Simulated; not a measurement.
## SrLaGaO₄: field-gradient calculation

System: SrLaGaO₄ (I4mm, 7 atoms in the cell).
Method: DFT PBE, scalar-relativistic, plane waves, PAW, no spin polarisation.

The structure derives from a Materials Project entry. Figures and captions count atoms from 1; the log counts them from 0 in places.

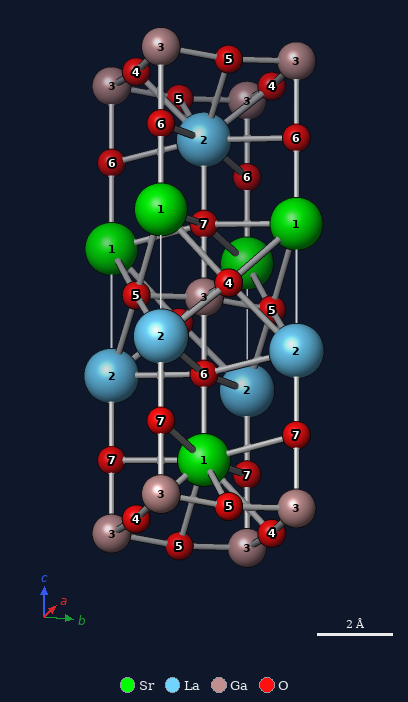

Fig. 1: The structure (ball-and-stick view of the cell 2 times as large as that of the calculation, set on its symmetry axes, seen at an oblique angle; atoms are numbered from 1 in the order of the input).

## The input
```yaml
crystal:
  lattice:
    - [-1.9462536509, 1.9462536509, 6.3084278097]
    - [1.9462536509, -1.9462536509, 6.3084278097]
    - [1.9462536509, 1.9462536509, -6.3084278097]
  atoms:
    - { symbol: Sr, position: [0.6424763756, 0.6424763756, 0.0] }
    - { symbol: La, position: [0.3584237641, 0.3584237641, 0.0] }
    - { symbol: Ga, position: [0.0060948805, 0.0060948805, 0.0] }
    - { symbol: O, position: [0.9944085717, 0.4944085717, 0.5] }
    - { symbol: O, position: [0.4944085717, 0.9944085717, 0.5] }
    - { symbol: O, position: [0.8344546259, 0.8344546259, 0.0] }
    - { symbol: O, position: [0.1697332104, 0.1697332104, 0.0] }
basis:
  ecutwfc: 420
kpoints:
  mp_grid: { grid: [8, 8, 8] }
hamiltonian:
  xc: pbe
scf:
  occupations: { method: fixed }
output:
  forces: true
  stress: true
  eigenvalues: true
  efg: {}
  polarization: {}
checkpoint:
  read: start.run
  write: ck
  compress: false
  write_wavefunctions: false
  write_every: 100000
```

Launched with:
```bash
dft run input.yaml --threads 4 --pin off --max-ram 10240MiB --backend cpu --events-out ev --progress --plain --runs-dir out
```

## What the program printed
```
basis.fft_grid_basis auto: the FFT boxes are laid along the combinations [[1, 0, 1], [0, 1, 1], [0, 0, 1]] of the cell's own vectors, 3.893, 3.893 and 6.883 Å long. The dense box has 27×27×48 points. Along the cell's own vectors, as sized, it would have 48×48×48, 3.16 times as many. Of the 8 symmetry operations that the crystal satisfies within crystal.symmetry.tolerance (time reversal apart; of a slab, those that keep its plane) the dense box along the cell's own vectors carries 8, and the one as laid loses 6 of those. basis.fft_grid_basis: typed keeps the cell's own vectors: state it where this run's energies or levels are differenced outside the engine with another run's, or held beside a run that keeps those vectors.
Sr, La: output.efg is read without spin–orbit coupling, which moves field gradients at and beside such atoms by some per cent and up to a factor of two; PAW files take it under magnetization.noncollinear and magnetization.spin_orbit
Engine: dft, x86_64-unknown-linux-gnu
Pseudopotentials: kind: paw
Pseudopotential: Sr, paw, valence charge 10, recommended cutoff 420 eV (normal), Sr.paw
Pseudopotential: La, paw, valence charge 11, recommended cutoff 420 eV (normal), La.paw
Pseudopotential: Ga, paw, valence charge 13, recommended cutoff 420 eV (normal), Ga.paw
Pseudopotential: O, paw, valence charge 6, recommended cutoff 420 eV (normal), O.paw
Functional definition: PBE
  parameter kappa = 0.804
  parameter beta = 0.06672455060314922
  exchange = pbe_x(kappa = kappa, mu = beta*pi^2/3)
  correlation = pbe_c(beta = beta)
Crystal: 7 atoms, lattice volume = 95.583 Å³
Basis set: ecut = 420 eV, 1905 PW (Γ), FFT grids on a1+a3, a2+a3, a3, exchange–correlation on 54×54×96 points (8 copies of the dense FFT grid, shifted against one another)
Bands: 36, of which v1, the nominal top of the filled ones, is band 29 counted from 1 (28 counted from 0)
Symmetry: 8 space group operations
Space group: I4mm (ITA 107), of the structure as read, at distance tolerance 4.6e-5 Å
k-points: 59 of 512 (time reversal used)
Non-local potential: Sr, projectors of the file, l = 0: 3, l = 1: 2, l = 2: 2
Non-local potential: La, projectors of the file, l = 0: 3, l = 1: 2, l = 2: 2, l = 3: 3
Non-local potential: Ga, projectors of the file, l = 0: 2, l = 1: 2, l = 2: 3, l = 3: 1
Non-local potential: O, projectors of the file, l = 0: 2, l = 1: 2, l = 2: 1
PAW form: soft (Blöchl's): semilocal exchange-correlation on the pseudo side does not see the compensation charge
PAW one-centre angular grid: Sr, 110 points (default); XC on 64 Gauss nodes
PAW one-centre angular grid: La, 590 points (default); XC on 64 Gauss nodes
PAW one-centre angular grid: Ga, 590 points (default); XC on 64 Gauss nodes
PAW one-centre angular grid: O, 110 points (default); XC on 64 Gauss nodes
Initial density: read from a saved state, or passed on in memory by an earlier SCF of this step, an earlier step, the calling program or the single point that the run made first
Initial wavefunctions: pseudopotential atomic-orbital guess
Functional: x = pbe(κ = 0.804, μ = 0.2195149727645171), c = pbe(β = 0.06672455060314922)
iter 1 solved again at ethr=2.24e-7 eV; its pass at ethr=3.10e-3 eV (dr2=1.30e-4 eV) is discarded
SCF iter   1: F=—  HF=-15856.014319 eV  |F-HF|=—  |Δ(HF+E_count)|=         —  Δρ=2.00e-6  dr2=3.87e-9  ethr=2.24e-7  ⟨swp⟩=4.0  Hψ=15022  notcnv=0  defer=289
eigensolver tolerance schedule: the retry pair's looser diagonalisation over-reported the residual by 33529.62 of it (diagonalisation noise at an unbounded share of the residual, at the tolerance the schedule requests for it); recorded, not acted on — ethr = c·dr2/N_el stays at c = 1.0e-1
preconditioner: auto → Resta (q_TF=auto, 2.510 Å⁻¹)  ε∞=5.4  [insulator: Δε(μ)=3.347 eV  Ē_g=13.327 eV  n_scr=32 (ndim 8)  ℏωp=27.9 eV  f_vac=0.009  ε∞_Penn≈5.4]
SCF iter   2: F=—  HF=-15856.014324 eV  |F-HF|=—  |Δ(HF+E_count)|=   4.94e-6  Δρ=2.32e-6  dr2=4.24e-9  ethr=6.68e-12  ⟨swp⟩=13.1  Hψ=14280  notcnv=0
SCF iter   3: F=-15856.014324 eV  HF=-15856.014324 eV  |F-HF|=6.57e-10  |Δ(HF+E_count)|=  8.26e-10  Δρ=9.43e-7  dr2=7.49e-10  ethr=6.68e-12  ⟨swp⟩=2.0  Hψ=5805  notcnv=0
SCF 1 converged in 3 iterations: F = -15856.014324 eV  dr2 = 7.49e-10
  greatest PAW one-centre occupation: 0.998 electrons in one spin orbital (limit 2), on the Ga atom at site 2 (counted from 0), in its partial waves of l = 2
NSCF: frozen V_eff on 62 k-points
SCF converged after 3 iterations
Free energy (F): -15856.014324 eV
Harris-Foulkes:  -15856.014324 eV  (|F-HF|=6.57e-10)
Internal energy: -15856.014324 eV  (E = F + TS)
E sigma→0 (E₀):  -15856.014324 eV
Fermi energy:    9.578472 eV
--- Per-component energies (eV) ---
  E_band       = -33.687957
  E_kinetic    = 1257.586193
  E_local      = -4380.032339  (includes V_loc(G=0)·N_el)
  E_nonlocal   = 923.836853
  E_hartree    = 1794.437832
  E_xc         = -679.148126
  E_vxc        = -747.792058  (∫ρ·V_xc dr)
  E_paw        = -10742.676565  (= ΣΔE_a)
  E_vpaw       = -676.170689  (= ΣTr[D̂ρ^β])
  E_aug_tail   = 0.009661  (compensation charges beyond the density's cutoff)
  E_ewald      = -4030.027833
  E_smearing   = -0.000000  (= −TS)
  E_closure    = 0.000000  (closes the sum)
  Σ components = -15856.014324   (vs F -15856.014324, Δ=0.00e0)
--- Forces (eV/Å), atoms counted from 1 ---
  atom   1  Sr    -0.00000000     0.00000000     0.00057798
  atom   2  La     0.00000000    -0.00000000    -0.00027140
  atom   3  Ga    -0.00000000     0.00000000    -0.00007141
  atom   4  O      0.00000000    -0.00000000    -0.00006188
  atom   5  O     -0.00000000     0.00000000    -0.00006188
  atom   6  O     -0.00000000     0.00000000     0.00016181
  atom   7  O     -0.00000000     0.00000000    -0.00027501
  max |Σ_I F_I| component: 1.79e-6 eV/Å
--- Stress (GPa, compression-positive) ---
       -0.002633      -0.000000       0.000000
       -0.000000      -0.002633      -0.000000
        0.000000      -0.000000       0.001474
  P = ⅓ Tr σ = -0.0013 GPa (-0.013 kbar)
--- PAW observables at the nuclei: V_zz in 10²¹ V/m², potentials from the cell's mean, atoms counted from 1 ---
  atom   1  Sr V_zz =    -5.234955   η = 0.0000   by run symmetry: allowed
            electrostatic potential = -5513.772177 V   contact ρ = none
  atom   2  La V_zz =   -12.308813   η = 0.0000   by run symmetry: allowed
            electrostatic potential = -9876.538500 V   contact ρ = none
  atom   3  Ga V_zz =    +3.883835   η = 0.0000   by run symmetry: allowed
            electrostatic potential = -4135.557247 V   contact ρ = none
  atom   4  O  V_zz =    +6.434979   η = 0.0765   by run symmetry: allowed
            electrostatic potential = -627.654668 V   contact ρ = none
  atom   5  O  V_zz =    +6.434979   η = 0.0765   by run symmetry: allowed
            electrostatic potential = -627.654668 V   contact ρ = none
  atom   6  O  V_zz =    -0.059944   η = 0.0000   by run symmetry: allowed
            electrostatic potential = -627.992251 V   contact ρ = none
  atom   7  O  V_zz =    +2.854566   η = 0.0000   by run symmetry: allowed
            electrostatic potential = -627.897953 V   contact ρ = none
--- Band table (eV; the first three rows and the last of 59) ---
  k-point 0: bands = ["-22.6811", "-20.5501", "-8.4117", "-6.9865", "-6.5966", "-6.1455", "-4.6937", "-4.6937", "-4.2287", "-4.1111", "-4.1111", "-3.6309", "-2.8800", "-2.8738", "-2.8738", "-2.1022", "-1.9286", "5.2420", "5.2420", "6.1522", "7.3421", "7.7463", "8.4304", "8.4304", "8.8747", "8.8747", "9.3520", "9.3520", "9.4221", "13.3614", "13.4887", "14.2400", "14.3046", "14.5147", "14.5147", "14.5709"]
  k-point 1: bands = ["-22.6744", "-20.5334", "-8.2928", "-7.0565", "-6.7041", "-6.3049", "-4.7239", "-4.5650", "-4.2771", "-4.1298", "-3.8902", "-3.6000", "-2.8906", "-2.8771", "-2.8768", "-2.1907", "-2.1310", "4.6056", "5.7582", "6.2044", "7.7480", "7.7780", "8.0213", "8.5089", "8.5879", "8.7960", "8.8356", "9.3646", "9.5317", "13.5197", "14.1686", "14.2599", "14.3774", "14.4365", "14.4794", "14.4909"]
  k-point 2: bands = ["-22.6588", "-20.4941", "-7.9916", "-7.2197", "-6.7844", "-6.4467", "-4.8264", "-4.5065", "-4.2883", "-4.1223", "-3.8878", "-3.4981", "-2.9015", "-2.8870", "-2.8846", "-2.5772", "-2.4305", "3.5667", "6.4827", "7.0362", "7.3165", "7.8576", "7.9110", "8.3397", "8.6183", "8.7790", "8.7809", "9.4217", "9.4954", "13.8913", "14.2146", "14.2910", "14.3348", "14.4333", "14.4728", "14.5020"]
  k-point 58: bands = ["-22.6799", "-20.5523", "-8.4881", "-6.9866", "-6.4693", "-6.0250", "-4.7136", "-4.7136", "-4.3245", "-4.0870", "-4.0870", "-3.4845", "-2.8799", "-2.8734", "-2.8734", "-2.4869", "-1.9287", "5.2680", "5.2680", "6.6152", "7.7210", "7.7963", "8.1716", "8.1716", "8.6552", "9.0341", "9.0341", "9.3559", "9.3559", "12.9252", "13.8121", "14.0965", "14.2955", "14.4854", "14.4854", "14.5822"]
--- Formal polarisation (Berry phase): one branch of a lattice of values; only differences between neighbouring runs are physical ---
  axis  mesh            electronic          ionic      p = total  spread (rad)  least overlap  resolved gap  δp at fixed H ≤   (phases in cycles; p mod 1; gap in eV; gap and δp judge the states as solved, not the mesh's step, its correction or the SCF's stop)
  b1    8×8×8          -0.00688498    25.40468849    25.39780350      0.009255         0.9592        3.5693           1.1e-5
  b2    8×8×8          -0.00688498    25.40468849    25.39780350      0.009255         0.9592        3.5693           1.1e-5
  b3    8×8×8           0.00000000     6.00000000     6.00000000      0.000000         0.9137        3.5693           1.7e-5
  quantum along a1:   0.07200807 e/Å² =   115.369645 µC/cm²
  quantum along a2:   0.07200807 e/Å² =   115.369645 µC/cm²
  quantum along a3:   0.07200807 e/Å² =   115.369645 µC/cm²
  P = (  0.12217172,   0.12217172,   2.95649095) e/Å² = (  195.740672,   195.740672,  4736.820720) µC/cm²  (mod the quanta)
```

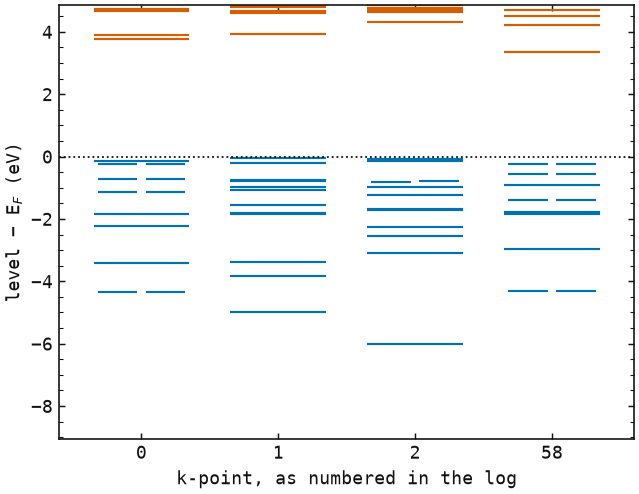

Fig. 2: Kohn–Sham levels near the Fermi level (dotted) at the few k-points that the log prints; levels within 0.02 eV of each other stand side by side. Among these points the highest filled and lowest empty levels are 3.39 eV apart; the gap on the full mesh, 3.35 eV, has an edge at a point that isn't printed.

## Summary

| quantity | value |
| --- | --- |
| outcome | converged |
| space group (tolerance 0.01 Å) | I4mm (107) |
| electrons treated | 58 |
| free energy | −15856.0143 eV |
| Fermi energy | 9.578 eV |
| gap on the k-point mesh | 3.35 eV |
| pressure | 0.00 GPa |
| field gradient V_zz (10²¹ V/m²) | Sr −5.24, La −12.31, Ga 3.88, O 6.43, O 6.43, O −0.0599, O 2.85 |
| largest force (length of the vector) | 0.001 eV/Å |
| hardware | 4 threads of Intel Xeon (Sapphire Rapids), 64 GiB of memory available, shared host |
| wall time | 14 s (CPU time 51 s) |
| peak memory | 0.96 GiB |

## Remarks

The program warns: the field gradients leave out spin–orbit coupling.
